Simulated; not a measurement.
## Single-point calculation of GdRh (part 1 of 2)

System: GdRh (4 atoms in the cell).
Method: DFT, r2SCAN, dispersion d4, plane waves, PAW, spin-polarised.

The structure derives from an entry of the Crystallography Open Database. Figures and captions count atoms from 1; the log counts them from 0 in places.

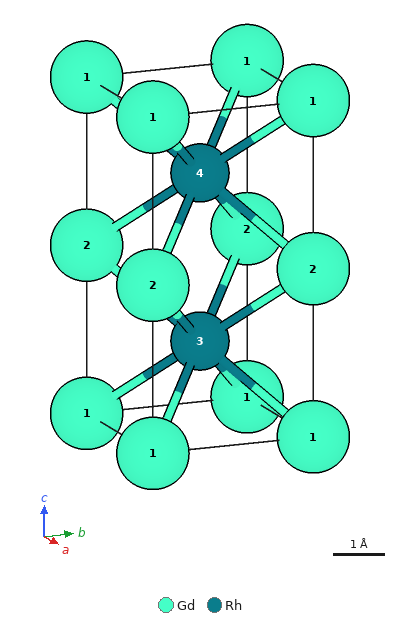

Fig. 1: The structure as given in the input (ball-and-stick view of the cell of the calculation, seen slightly off an axis; atoms are numbered from 1 in the order of the input). Near neighbours in the crystal (not all of them lie inside the picture): Gd has 8 Rh at 2.97 Å; Rh has 8 Gd at 2.97 Å.

The input
```yaml
crystal:
  lattice:
    - [3.435, 0.0, 0.0]
    - [0.0, 3.435, 0.0]
    - [0.0, 0.0, 6.87]
  atoms:
    - { symbol: Gd, position: [0.0, 0.0, 0.0], spin: 7.0 }
    - { symbol: Gd, position: [0.0, 0.0, 0.5], spin: 7.0 }
    - { symbol: Rh, position: [0.5, 0.5, 0.25] }
    - { symbol: Rh, position: [0.5, 0.5, 0.75] }
magnetization:
  spin_polarized: true
kpoints:
  mp_grid: { grid: [6, 6, 3] }
scf:
  occupations: { method: fermi_dirac, width: 0.03 }
hamiltonian:
  xc: r2scan
  pseudopotentials: { kind: paw }
  dispersion: d4
output:
  forces: true
  stress: true
  eigenvalues: true
  populations: true
  write_density: true
  write_potential: true
  elf: true
  volumetric_format: npy
```

Run on 2 threads of Arm Neoverse V2, 24 GiB of memory available, shared host.

Launch command:
```bash
dft run input.yaml --threads 2 --pin off --max-ram 6144MiB --backend cpu --events-out ev --progress --plain --runs-dir out
```

Output
```
Gd: projections on atomic orbitals take those of the free atom [Kr 4d10] 4f7 5s2 5p6 5d1 6s2, of charge +0.00 (hamiltonian.pseudopotentials.projection_atoms); the dataset's partial waves leave at most 2.5e-4 of an orbital's norm unspanned inside its sphere
Engine: dft, aarch64-unknown-linux-gnu
Pseudopotentials: kind: paw
Pseudopotential: Gd, paw, valence charge 18, recommended cutoff 500 eV (meta_gga), Gd.paw
Pseudopotential: Rh, paw, valence charge 17, recommended cutoff 500 eV (meta_gga), Rh.paw
Functional definition: r2SCAN
  parameter k0 = 0.174
  parameter k1 = 0.065
  parameter a1 = 4.9479
  exchange = r2scan_x(k0 = k0, k1 = k1, a1 = a1)
  correlation = r2scan_c
Crystal: 4 atoms, lattice volume = 81.061 Å³
Basis set: ecut = 500 eV, 2041 PW (Γ), exchange–correlation on 108×108×216 points (64 copies of the dense FFT grid, shifted against one another)
Bands: 51, of which v1, the nominal top of the filled ones, is band 35 counted from 1 (34 counted from 0)
Symmetry: 32 space group operations
Space group: Pm-3m (ITA 221), of the structure as read, at distance tolerance 4.3e-5 Å
Magnetic group: BNS 221.92 (UNI 1594), of the structure as read, at distance tolerance 4.3e-5 Å
k-points: 20 of 108
Non-local potential: Gd, projectors of the file, l = 0: 3, l = 1: 2, l = 2: 2, l = 3: 3
Non-local potential: Rh, projectors of the file, l = 0: 3, l = 1: 2, l = 2: 2, l = 3: 1
PAW form: soft (Blöchl's): semilocal exchange-correlation on the pseudo side does not see the compensation charge
PAW frozen core: Gd, regenerated for the run's functional (the file was generated under x = pbe(κ = 0.804, μ = 0.2195149727645171), c = pbe(β = 0.06672455060314922))
PAW frozen core: Rh, regenerated for the run's functional (the file was generated under x = pbe(κ = 0.804, μ = 0.2195149727645171), c = pbe(β = 0.06672455060314922))
PAW one-centre angular grid: Gd, 2702 points (default); XC on 224 Gauss nodes
PAW one-centre angular grid: Rh, 590 points (default); XC on 160 Gauss nodes
Initial density: superposition of atomic densities (chi_scale 0.1, normalization cell, long waves kept (reshape's long-wave potential 0.00 eV rms))
Starting moments: Σ|m| = 14 μB on 2 of 4 sites
Initial wavefunctions: pseudopotential atomic-orbital guess
Functional: x = r2scan, c = r2scan; τ floored in thin density (d = 2e-4 eV/Å³)
SCF iter   1: F=—  HF=-31537.634021 eV  |F-HF|=—  |Δ(HF+E_count)|=         —  Δρ=1.52e-1 (↑1.52e-1 ↓1.33e-1)  dr2=1.09e2  dr2_τ=1.12e0  dr2_m=2.57e-1  M=13.816 μB ∫|m|=14.594 μB  β_m=1.00  ethr=3.10e-3  ⟨swp⟩=5.6  Hψ=6411  notcnv=0
Mixer restart at iter 1: flushing history
preconditioner: auto → Resta (q_TF=auto, 2.662 Å⁻¹)  ε∞=9.0  [insulator: Δε(μ)=0.098 eV  Ē_g=10.307 eV  σ=0.030 eV  W_gap=0.65  n_scr=28 (ndim 8)  ℏωp=29.2 eV  f_vac=0.000  D(μ)=3.05/eV (n_scr^D=28)  ε∞_Penn≈9.0]
spin=Collinear: Resta preconditioning applied to the charge; magnetization (m = ρ↑ − ρ↓) channel mixes plain (no charge-response kernel on spin).
SCF iter   2: F=—  HF=-31524.711316 eV  |F-HF|=—  |Δ(HF+E_count)|=    1.29e1  Δρ=2.25e-2 (↑1.65e-2 ↓2.25e-2)  dr2=8.53e-1  dr2_τ=8.26e-1  dr2_m=8.20e-2  M=13.832 μB ∫|m|=14.439 μB  β_m=1.00  ethr=3.10e-3  ⟨swp⟩=4.0  Hψ=5316  notcnv=0  defer=115  κ⁻¹=1.0e0(r=1)
preconditioner: auto → Kerker (q_TF=auto, 2.662 Å⁻¹)  [metal: Δε(μ)=0.065 eV  Ē_g=10.246 eV  σ=0.030 eV  W_gap=0.45  n_scr=28 (ndim 8)  ℏωp=29.2 eV  f_vac=0.000  D(μ)=4.98/eV (n_scr^D=54)]
spin=Collinear: Kerker preconditioning applied to the charge; magnetization (m = ρ↑ − ρ↓) channel mixes plain (no charge-response kernel on spin).
SCF iter   3: F=—  HF=-31525.565088 eV  |F-HF|=—  |Δ(HF+E_count)|=   8.54e-1  Δρ=1.30e-2 (↑9.42e-3 ↓1.30e-2)  dr2=1.56e-1  dr2_τ=3.85e-3  dr2_m=1.90e-2  M=13.673 μB ∫|m|=14.525 μB  β_m=1.00  ethr=1.22e-3  ⟨swp⟩=2.6  Hψ=3571  notcnv=0  defer=138  κ⁻¹=2.8e-3(r=2)
SCF iter   4: F=—  HF=-31525.938916 eV  |F-HF|=—  |Δ(HF+E_count)|=   3.74e-1  Δρ=1.03e-2 (↑7.61e-3 ↓1.03e-2)  dr2=1.32e-1  dr2_τ=1.98e-3  dr2_m=7.53e-3  M=13.583 μB ∫|m|=14.659 μB  β_m=1.00  ethr=2.23e-4  ⟨swp⟩=2.2  Hψ=3267  notcnv=0  defer=136  κ⁻¹=4.7e-5(r=3)
SCF iter   5: F=—  HF=-31526.561047 eV  |F-HF|=—  |Δ(HF+E_count)|=   6.22e-1  Δρ=5.24e-3 (↑5.24e-3 ↓4.83e-3)  dr2=6.94e-2  dr2_τ=5.40e-4  dr2_m=8.01e-4  M=13.440 μB ∫|m|=15.037 μB  β_m=1.00  ethr=1.88e-4  ⟨swp⟩=2.9  Hψ=4226  notcnv=0  defer=136  κ⁻¹=4.0e-6(r=4)
SCF iter   6: F=—  HF=-31526.685506 eV  |F-HF|=—  |Δ(HF+E_count)|=         —  Δρ=4.84e-3 (↑3.38e-3 ↓4.84e-3)  dr2=5.05e-2  dr2_τ=4.24e-4  dr2_m=3.34e-3  M=13.389 μB ∫|m|=15.301 μB  β_m=1.00  ethr=9.92e-5  ⟨swp⟩=2.1  Hψ=3784  notcnv=0  defer=140
Mixer restart at iter 6: flushing history
SCF iter   7: F=—  HF=-31526.695098 eV  |F-HF|=—  |Δ(HF+E_count)|=   9.59e-3  Δρ=3.23e-3 (↑2.93e-3 ↓3.23e-3)  dr2=2.83e-2  dr2_τ=1.68e-4  dr2_m=1.27e-3  M=13.358 μB ∫|m|=15.383 μB  β_m=1.00  ethr=7.21e-5  ⟨swp⟩=1.9  Hψ=2449  notcnv=0  defer=140  κ⁻¹=1.0e0(r=1)
SCF iter   8: F=—  HF=-31526.707433 eV  |F-HF|=—  |Δ(HF+E_count)|=   1.23e-2  Δρ=1.61e-3 (↑1.49e-3 ↓1.61e-3)  dr2=7.36e-3  dr2_τ=4.18e-5  dr2_m=8.90e-5  M=13.346 μB ∫|m|=15.525 μB  β_m=1.00  ethr=4.05e-5  ⟨swp⟩=2.1  Hψ=3441  notcnv=0  defer=140  κ⁻¹=3.0e-2(r=2)
SCF iter   9: F=—  HF=-31526.711631 eV  |F-HF|=—  |Δ(HF+E_count)|=   4.20e-3  Δρ=7.24e-4 (↑6.91e-4 ↓7.24e-4)  dr2=1.55e-3  dr2_τ=1.18e-5  dr2_m=3.28e-5  M=13.360 μB ∫|m|=15.561 μB  β_m=1.00  ethr=1.05e-5  ⟨swp⟩=2.1  Hψ=3758  notcnv=0  defer=140  κ⁻¹=2.0e-2(r=3)
SCF iter  10: F=—  HF=-31526.712192 eV  |F-HF|=—  |Δ(HF+E_count)|=   5.61e-4  Δρ=3.89e-4 (↑3.89e-4 ↓3.88e-4)  dr2=3.07e-4  dr2_τ=5.06e-6  dr2_m=1.33e-5  M=13.361 μB ∫|m|=15.552 μB  β_m=1.00  ethr=2.22e-6  ⟨swp⟩=2.0  Hψ=3493  notcnv=0  defer=141  κ⁻¹=7.5e-3(r=4)
SCF iter  11: F=—  HF=-31526.712435 eV  |F-HF|=—  |Δ(HF+E_count)|=   2.43e-4  Δρ=2.84e-4 (↑2.84e-4 ↓2.45e-4)  dr2=1.09e-4  dr2_τ=2.66e-6  dr2_m=1.75e-6  M=13.356 μB ∫|m|=15.531 μB  β_m=1.00  ethr=4.39e-7  ⟨swp⟩=2.0  Hψ=2997  notcnv=0  defer=141  κ⁻¹=6.7e-4(r=5)
SCF iter  12: F=—  HF=-31526.712485 eV  |F-HF|=—  |Δ(HF+E_count)|=   5.04e-5  Δρ=1.37e-4 (↑1.05e-4 ↓1.37e-4)  dr2=1.75e-5  dr2_τ=6.75e-7  dr2_m=4.83e-6  M=13.352 μB ∫|m|=15.520 μB  β_m=1.00  ethr=1.55e-7  ⟨swp⟩=2.0  Hψ=3441  notcnv=0  defer=141  κ⁻¹=1.2e-4(r=6)
SCF iter  13: F=—  HF=-31526.712513 eV  |F-HF|=—  |Δ(HF+E_count)|=   2.75e-5  Δρ=4.25e-5 (↑4.25e-5 ↓3.75e-5)  dr2=2.65e-6  dr2_τ=1.18e-7  dr2_m=3.33e-7  M=13.353 μB ∫|m|=15.529 μB  β_m=1.00  ethr=2.50e-8  ⟨swp⟩=2.0  Hψ=3400  notcnv=0  defer=141  κ⁻¹=5.8e-5(r=7)
SCF iter  14: F=—  HF=-31528.211174 eV  |F-HF|=—  |Δ(HF+E_count)|=         —  Δρ=4.62e-2 (↑4.49e-2 ↓4.62e-2)  dr2=1.72e-3  dr2_τ=1.13e-1  dr2_m=1.54e0  M=15.095 μB ∫|m|=15.096 μB  β_m=1.00  ethr=3.78e-9  ⟨swp⟩=2.0  Hψ=3457  notcnv=0  defer=141
Mixer restart at iter 14: flushing history
SCF iter  15: F=—  HF=-31526.669778 eV  |F-HF|=—  |Δ(HF+E_count)|=    1.54e0  Δρ=1.03e-2 (↑7.90e-3 ↓1.03e-2)  dr2=6.29e-3  dr2_τ=5.67e-3  dr2_m=6.04e-2  M=14.753 μB ∫|m|=14.793 μB  β_m=1.00  ethr=7.14e-5  ⟨swp⟩=3.0  Hψ=4804  notcnv=0  defer=145
SCF iter  16: F=—  HF=-31526.688806 eV  |F-HF|=—  |Δ(HF+E_count)|=         —  Δρ=4.31e-3 (↑2.45e-3 ↓4.31e-3)  dr2=2.94e-3  dr2_τ=6.62e-4  dr2_m=7.88e-3  M=14.658 μB ∫|m|=14.713 μB  β_m=1.00  ethr=8.99e-6  ⟨swp⟩=2.2  Hψ=4275  notcnv=0  defer=143
Mixer restart at iter 16: flushing history
SCF iter  17: F=—  HF=-31526.688133 eV  |F-HF|=—  |Δ(HF+E_count)|=   6.73e-4  Δρ=3.35e-3 (↑1.81e-3 ↓3.35e-3)  dr2=1.80e-3  dr2_τ=3.36e-4  dr2_m=4.57e-3  M=14.573 μB ∫|m|=14.638 μB  β_m=1.00  ethr=4.21e-6  ⟨swp⟩=2.0  Hψ=3782  notcnv=0  defer=143  κ⁻¹=1.0e0(r=1)
SCF iter  18: F=—  HF=-31526.677882 eV  |F-HF|=—  |Δ(HF+E_count)|=   1.03e-2  Δρ=5.29e-4 (↑4.14e-4 ↓5.29e-4)  dr2=9.95e-5  dr2_τ=1.09e-5  dr2_m=1.03e-4  M=14.362 μB ∫|m|=14.489 μB  β_m=1.00  ethr=2.58e-6  ⟨swp⟩=3.0  Hψ=4189  notcnv=0  defer=143  κ⁻¹=1.1e-2(r=2)
SCF iter  19: F=—  HF=-31526.680077 eV  |F-HF|=—  |Δ(HF+E_count)|=   2.20e-3  Δρ=3.42e-4 (↑3.06e-4 ↓3.42e-4)  dr2=7.53e-5  dr2_τ=2.79e-6  dr2_m=3.51e-5  M=14.381 μB ∫|m|=14.490 μB  β_m=1.00  ethr=1.42e-7  ⟨swp⟩=2.3  Hψ=4073  notcnv=0  defer=143  κ⁻¹=4.0e-3(r=3)
SCF iter  20: F=—  HF=-31526.679992 eV  |F-HF|=—  |Δ(HF+E_count)|=   8.51e-5  Δρ=2.89e-4 (↑2.89e-4 ↓2.25e-4)  dr2=3.11e-5  dr2_τ=2.60e-6  dr2_m=3.56e-5  M=14.372 μB ∫|m|=14.489 μB  β_m=1.00  ethr=1.08e-7  ⟨swp⟩=2.6  Hψ=3516  notcnv=0  defer=143  κ⁻¹=2.0e-3(r=4)
SCF iter  21: F=—  HF=-31526.680397 eV  |F-HF|=—  |Δ(HF+E_count)|=         —  Δρ=2.92e-4 (↑2.92e-4 ↓2.20e-4)  dr2=2.41e-5  dr2_τ=2.77e-6  dr2_m=3.85e-5  M=14.386 μB ∫|m|=14.496 μB  ethr=4.45e-8  ⟨swp⟩=2.0  Hψ=3452  notcnv=0  defer=143
Mixer restart at iter 21: flushing history
SCF iter  22: F=—  HF=-31526.712513 eV  |F-HF|=—  |Δ(HF+E_count)|=         —  Δρ=2.51e-5 (↑2.51e-5 ↓2.02e-5)  dr2=4.32e-7  dr2_τ=3.92e-8  dr2_m=1.66e-7  M=13.353 μB ∫|m|=15.531 μB  β_m=1.00  ethr=3.78e-9  ⟨swp⟩=4.2  Hψ=5567  notcnv=0  defer=134
SCF iter  23: F=—  HF=-31526.712512 eV  |F-HF|=—  |Δ(HF+E_count)|=   8.22e-7  Δρ=1.43e-5 (↑1.43e-5 ↓1.29e-5)  dr2=2.28e-7  dr2_τ=1.18e-8  dr2_m=1.30e-8  M=13.353 μB ∫|m|=15.531 μB  β_m=1.00  ethr=6.17e-10  ⟨swp⟩=2.0  Hψ=3706  notcnv=0  defer=134  κ⁻¹=1.0e0(r=1)
SCF iter  24: F=—  HF=-31526.712512 eV  |F-HF|=—  |Δ(HF+E_count)|=   3.62e-8  Δρ=8.56e-6 (↑8.56e-6 ↓8.54e-6)  dr2=8.90e-8  dr2_τ=3.70e-9  dr2_m=5.11e-9  M=13.354 μB ∫|m|=15.531 μB  β_m=1.00  ethr=3.26e-10  ⟨swp⟩=2.0  Hψ=3445  notcnv=0  defer=134  κ⁻¹=6.8e-2(r=2)
SCF iter  25: F=—  HF=-31526.712513 eV  |F-HF|=—  |Δ(HF+E_count)|=   3.08e-7  Δρ=6.95e-6 (↑6.62e-6 ↓6.95e-6)  dr2=7.11e-8  dr2_τ=1.86e-9  dr2_m=3.60e-9  M=13.354 μB ∫|m|=15.531 μB  β_m=1.00  ethr=1.27e-10  ⟨swp⟩=2.0  Hψ=3421  notcnv=0  defer=134  κ⁻¹=6.5e-3(r=3)
SCF iter  26: F=—  HF=-31526.712513 eV  |F-HF|=—  |Δ(HF+E_count)|=   3.38e-7  Δρ=3.50e-6 (↑3.04e-6 ↓3.50e-6)  dr2=2.78e-8  dr2_τ=2.11e-10  dr2_m=1.11e-9  M=13.354 μB ∫|m|=15.531 μB  β_m=1.00  ethr=1.02e-10  ⟨swp⟩=2.0  Hψ=3451  notcnv=0  defer=134  κ⁻¹=1.6e-3(r=4)
SCF iter  27: F=-31526.712513 eV  HF=-31526.712513 eV  |F-HF|=5.56e-9  |Δ(HF+E_count)|=   1.85e-8  Δρ=3.43e-6 (↑3.43e-6 ↓9.30e-7)  dr2=1.47e-8  dr2_τ=3.09e-10  dr2_m=1.83e-9  M=13.354 μB ∫|m|=15.531 μB  ethr=3.97e-11  ⟨swp⟩=11.8  Hψ=12454  notcnv=0
SCF 1 converged in 27 iterations: F = -31526.712513 eV  dr2 = 1.47e-8
  greatest PAW one-centre occupation: 1.000 electrons in one spin orbital (limit 2), on the Rh atom at site 3 (counted from 0), in its partial waves of l = 1
```

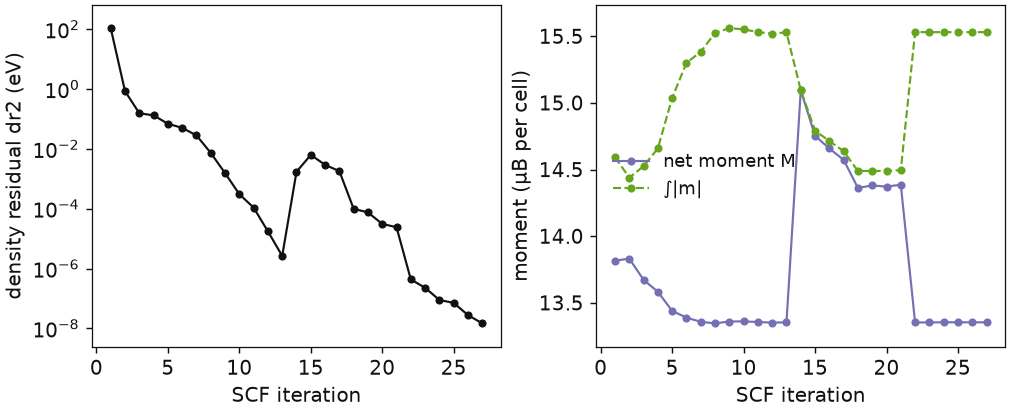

Fig. 2: Convergence of the self-consistent field: density residual dr2 and magnetic moment against the SCF iteration. The residual falls unevenly and jumps up by a factor of two or more 2 times on the way down. The net moment goes from 13.8 to 13.4 μB per cell.

Timing: the run behind this (4 atoms in its input) took 34 s of wall time on 2 threads of Arm Neoverse V2. The machine was shared, and the program was a development build.
